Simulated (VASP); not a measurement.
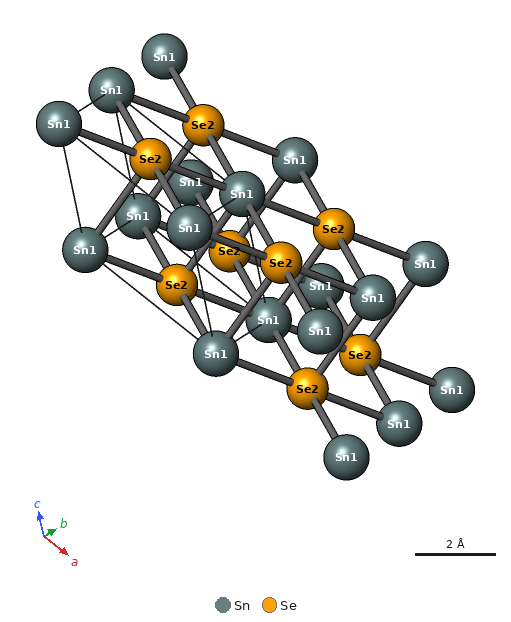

The input geometry (ball-and-stick view of the reduced cell, repeated 2 × 2 × 1, seen slightly off an axis; atoms are numbered from 1 in the order of the input).

SnSe: single-point calculation

- system: SnSe (I4/mmm, 2 atoms in the cell)
- method: DFT, plane waves, PAW, settings varied from a PBE run (VASP 6.6.1)

The structure derives from an entry of the Crystallography Open Database. The geometry comes from this level: r2scan-rvv10 (a point of a series of strains).

INCAR
```
ENCUT = 520.000000
SIGMA = 0.020000
EDIFF = 1.00e-07
GGA = PE
IBRION = -1
ISIF = 2
ISMEAR = -1
NBANDS = 17
NSW = 0
LASPH = .TRUE.
LCHARG = .FALSE.
LWAVE = .FALSE.
LREAL = .FALSE.
PREC = Normal
NELM = 78
```

KPOINTS
```
KPOINTS created by Atomic Simulation Environment
0
Gamma
8 8 8
0 0 0
```

POSCAR
```
Sn Se
 1.0000000000000000
     0.0000000000000000    2.9848894912000001    2.9848894912000001
     2.9986199829000002    0.0000000000000000    2.9848894912000001
     2.9986199829000002    2.9848894912000001    0.0000000000000000
 Sn  Se
   1   1
Cartesian
  0.0000000000000000  0.0000000000000000  0.0000000000000000
  2.9986199829000002  2.9848894912000001  2.9848894912000001
```

Launch command:
```bash
mpirun -np 1 vasp_std
```

OSZICAR
```
N       E                     dE             d eps       ncg     rms          rms(c)
DAV:   1     0.131750489964E+03    0.13175E+03   -0.98146E+03  2023   0.144E+03
DAV:   2     0.425300266878E+01   -0.12750E+03   -0.12313E+03  2153   0.349E+02
DAV:   3    -0.804999601603E+01   -0.12303E+02   -0.12166E+02  2460   0.934E+01
DAV:   4    -0.837101216548E+01   -0.32102E+00   -0.32075E+00  2423   0.159E+01
DAV:   5    -0.838003236466E+01   -0.90202E-02   -0.90197E-02  2884   0.263E+00    0.317E+00
DAV:   6    -0.820775570902E+01    0.17228E+00   -0.41828E-01  2889   0.377E+00    0.191E+00
DAV:   7    -0.820624349061E+01    0.15122E-02   -0.78655E-02  2362   0.126E+00    0.926E-01
DAV:   8    -0.820829531552E+01   -0.20518E-02   -0.82877E-03  2469   0.811E-01    0.114E-01
DAV:   9    -0.820812659356E+01    0.16872E-03   -0.12811E-03  2885   0.302E-01    0.489E-02
DAV:  10    -0.820818978863E+01   -0.63195E-04   -0.15927E-04  2398   0.716E-02    0.115E-02
DAV:  11    -0.820819488016E+01   -0.50915E-05   -0.18223E-05  2714   0.372E-02    0.287E-03
DAV:  12    -0.820819518609E+01   -0.30592E-06   -0.13275E-06  2539   0.115E-02    0.187E-03
DAV:  13    -0.820819507871E+01    0.10738E-06   -0.86381E-08  1960   0.286E-03    0.652E-04
DAV:  14    -0.820819502277E+01    0.55938E-07   -0.47650E-08  1637   0.153E-03
   1 F= -.82081950E+01 E0= -.82081950E+01  d E =-.871914E-09
```

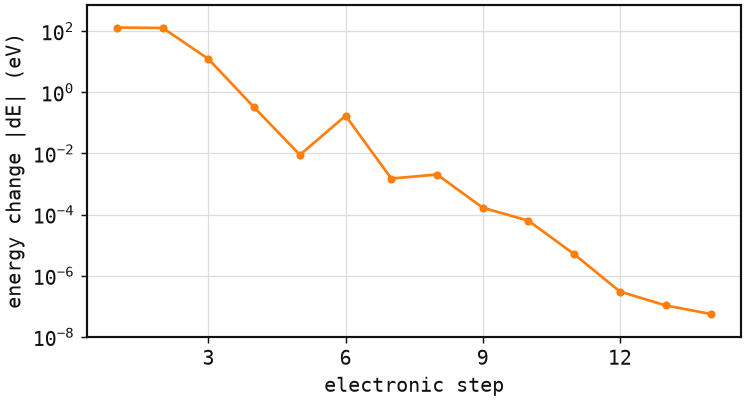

Convergence of the self-consistent field: energy change |dE| against the electronic step. It takes 14 electronic steps. The density is held fixed in the first few steps, and dE rises again when its update begins.

Parts of OUTCAR
```
k-points           NKPTS =     59   k-points in BZ     NKDIM =     59   number of bands    NBANDS=     17

   NELECT =      20.0000    total number of electrons

   dimension x,y,z NGX =    24 NGY =   24 NGZ =   24
   dimension x,y,z NGXF=    48 NGYF=   48 NGZF=   48

  energy-cutoff  :      520.00
  volume of cell :       53.43
      direct lattice vectors                 reciprocal lattice vectors
     0.000000000  2.984889491  2.984889491    -0.166743370  0.167510389  0.167510389
     2.998619983  0.000000000  2.984889491     0.166743370 -0.167510389  0.167510389
     2.998619983  2.984889491  0.000000000     0.166743370  0.167510389 -0.167510389

 k-points in reciprocal lattice and weights: KPOINTS created by Atomic Simulation Env
   0.00000000  0.00000000  0.00000000       0.002
   0.12500000 -0.00000000 -0.00000000       0.016
   0.25000000 -0.00000000 -0.00000000       0.016
   0.37500000 -0.00000000 -0.00000000       0.016
   0.50000000 -0.00000000 -0.00000000       0.008
   0.12500000  0.12500000  0.00000000       0.008
   0.25000000  0.12500000 -0.00000000       0.031
   0.37500000  0.12500000 -0.00000000       0.031
   0.50000000  0.12500000 -0.00000000       0.031
  -0.37500000  0.12500000  0.00000000       0.031
  -0.25000000  0.12500000  0.00000000       0.031
  -0.12500000  0.12500000 -0.00000000       0.016
   0.25000000  0.25000000  0.00000000       0.008
   0.37500000  0.25000000 -0.00000000       0.031
   0.50000000  0.25000000 -0.00000000       0.031
  -0.37500000  0.25000000  0.00000000       0.031
  -0.25000000  0.25000000 -0.00000000       0.016
   0.37500000  0.37500000  0.00000000       0.008
   0.50000000  0.37500000  0.00000000       0.031
  -0.37500000  0.37500000  0.00000000       0.016
   0.50000000  0.50000000  0.00000000       0.004
   0.00000000  0.12500000  0.12500000       0.004
   0.25000000  0.12500000  0.12500000       0.008
   0.37500000  0.12500000  0.12500000       0.016
   0.50000000  0.12500000  0.12500000       0.016
  -0.37500000  0.12500000  0.12500000       0.016
  -0.25000000  0.12500000  0.12500000       0.016
  -0.12500000  0.12500000  0.12500000       0.016
   0.37500000  0.25000000  0.12500000       0.016
   0.50000000  0.25000000  0.12500000       0.031
  -0.37500000  0.25000000  0.12500000       0.031
  -0.25000000  0.25000000  0.12500000       0.031
  -0.12500000  0.25000000  0.12500000       0.016
   0.25000000  0.37500000  0.12500000       0.016
   0.50000000  0.37500000  0.12500000       0.016
  -0.37500000  0.37500000  0.12500000       0.031
  -0.25000000  0.37500000  0.12500000       0.016
   0.25000000  0.50000000  0.12500000       0.031
   0.37500000  0.50000000  0.12500000       0.016
  -0.37500000  0.50000000  0.12500000       0.008
   0.25000000 -0.37500000  0.12500000       0.016
   0.37500000 -0.37500000  0.12500000       0.031
   0.50000000 -0.37500000  0.12500000       0.008
   0.37500000 -0.25000000  0.12500000       0.016
   0.00000000  0.25000000  0.25000000       0.004
   0.50000000  0.25000000  0.25000000       0.008
  -0.37500000  0.25000000  0.25000000       0.016
  -0.25000000  0.25000000  0.25000000       0.016
  -0.12500000  0.25000000  0.25000000       0.016
  -0.37500000  0.37500000  0.25000000       0.016
  -0.25000000  0.37500000  0.25000000       0.031
  -0.12500000  0.37500000  0.25000000       0.016
  -0.25000000  0.50000000  0.25000000       0.008
   0.50000000 -0.25000000  0.25000000       0.004
   0.00000000  0.37500000  0.37500000       0.004
  -0.25000000  0.37500000  0.37500000       0.008
  -0.12500000  0.37500000  0.37500000       0.016
  -0.12500000  0.50000000  0.37500000       0.008
   0.00000000  0.50000000  0.50000000       0.002

 E-fermi :   6.1272

 k-point     1 :       0.0000    0.0000    0.0000
  band No.  band energies     occupation
      1     -15.7846      2.00000
      2     -15.7846      2.00000
      3     -15.7839      2.00000
      4     -15.7832      2.00000
      5     -15.7818      2.00000
      6      -8.1910      2.00000
      7       0.8187      2.00000
      8       3.5529      2.00000
      9       3.5529      2.00000
     10       3.5975      2.00000
     11      10.1390      0.00000
     12      10.2497      0.00000
     13      10.2497      0.00000
     14      11.6353      0.00000
     15      11.6696      0.00000
     16      11.6696      0.00000
     17      13.9979      0.00000

 k-point     2 :       0.1250   -0.0000   -0.0000
  band No.  band energies     occupation
      1     -15.7852      2.00000
      2     -15.7842      2.00000
      3     -15.7838      2.00000
      4     -15.7815      2.00000
      5     -15.7814      2.00000
      6      -8.0776      2.00000
      7       0.1901      2.00000
      8       3.5751      2.00000
      9       3.5996      2.00000
     10       4.0679      2.00000
     11       9.2980      0.00000
     12       9.4372      0.00000
     13       9.4832      0.00000
     14      11.6557      0.00000
     15      12.0276      0.00000
     16      12.0447      0.00000
     17      15.0084      0.00000

 k-point     3 :       0.2500   -0.0000   -0.0000
  band No.  band energies     occupation
      1     -15.7882      2.00000
      2     -15.7869      2.00000
      3     -15.7828      2.00000
      4     -15.7770      2.00000
      5     -15.7765      2.00000
      6      -7.7711      2.00000
      7      -0.9523      2.00000
      8       3.6487      2.00000
      9       3.6611      2.00000
     10       4.8507      2.00000
     11       8.0025      0.00000
     12       8.2548      0.00000
     13       8.2952      0.00000
     14      11.9690      0.00000
     15      13.0066      0.00000
     16      13.0116      0.00000
     17      17.2052      0.00000

 k-point     4 :       0.3750   -0.0000   -0.0000
  band No.  band energies     occupation
      1     -15.7913      2.00000
      2     -15.7900      2.00000
      3     -15.7819      2.00000
      4     -15.7722      2.00000
      5     -15.7714      2.00000
      6      -7.3985      2.00000
      7      -1.9345      2.00000
      8       3.7577      2.00000
      9       3.7598      2.00000
     10       5.4543      2.00000
     11       6.9857      0.00000
     12       7.3740      0.00000
     13       7.4037      0.00000
     14      13.0183      0.00000
     15      14.4981      0.00000
     16      14.5084      0.00000
     17      17.3711      0.00000

 k-point     5 :       0.5000   -0.0000   -0.0000
  band No.  band energies     occupation
      1     -15.7926      2.00000
      2     -15.7913      2.00000
      3     -15.7816      2.00000
      4     -15.7702      2.00000
      5     -15.7694      2.00000
      6      -7.2144      2.00000
      7      -2.3361      2.00000
      8       3.8125      2.00000
      9       3.8217      2.00000
     10       5.7995      2.00000
     11       6.4739      0.00000
     12       7.0436      0.00000
     13       7.0680      0.00000
     14      14.1223      0.00000
     15      16.0149      0.00000
     16      16.0328      0.00000
     17      16.0706      0.00000

 [... the levels of 53 k-points are left out ...]

 k-point    59 :       0.0000    0.5000    0.5000
  band No.  band energies     occupation
      1     -15.8151      2.00000
      2     -15.7902      2.00000
      3     -15.7736      2.00000
      4     -15.7657      2.00000
      5     -15.7657      2.00000
      6      -6.9302      2.00000
      7      -0.1792      2.00000
      8       0.2130      2.00000
      9       2.0903      2.00000
     10       2.0903      2.00000
     11       8.7842      0.00000
     12      11.2978      0.00000
     13      11.2978      0.00000
     14      11.8784      0.00000
     15      16.3291      0.00000
     16      17.6354      0.00000
     17      18.5131      0.00000

  Total        0.5548218      0.7560418      0.7560418     -0.0000000      0.0000000      0.0000000
  in kB       16.6362777     22.6698382     22.6698382     -0.0000000      0.0000000      0.0000000
  external PRESSURE =      20.6586514 kB  Pullay stress =       0.0000000 kB

 POSITION                                       TOTAL-FORCE (eV/Angst)
 -----------------------------------------------------------------------------------
      0.00000      0.00000      0.00000        -0.000000     -0.000000     -0.000000
      2.99862      2.98489      2.98489         0.000000      0.000000      0.000000
 -----------------------------------------------------------------------------------
    total drift:                                0.000000     -0.000000     -0.000000

  FREE ENERGIE OF THE ION-ELECTRON SYSTEM (eV)
  ---------------------------------------------------
  free  energy   TOTEN  =        -8.2081950228 eV

  energy  without entropy=       -8.2081950219  energy(sigma->0) =       -8.20819502
```

Summary

```json
{"quantity": "outcome", "value": "converged"}
{"quantity": "space group (tolerance 0.01 Å)", "value": "I4/mmm (139)"}
{"quantity": "electrons treated", "value": "20"}
{"quantity": "free energy", "value": "−8.2082 eV"}
{"quantity": "Fermi energy", "value": "6.127 eV"}
{"quantity": "band gap", "value": "0.67 eV"}
{"quantity": "pressure", "value": "2.07 GPa"}
{"quantity": "largest force (length of the vector)", "value": "under 0.001 eV/Å"}
{"quantity": "hardware", "value": "1 CPU thread, shared host"}
{"quantity": "wall time", "value": "21 s"}
{"quantity": "peak memory", "value": "0.17 GiB"}
```

Remarks

Settings chosen away from the usual ones: PREC = Normal; NELM = 78.

Hardware used: one MPI rank of Intel Xeon Platinum 8488C. The machine was shared with other jobs.
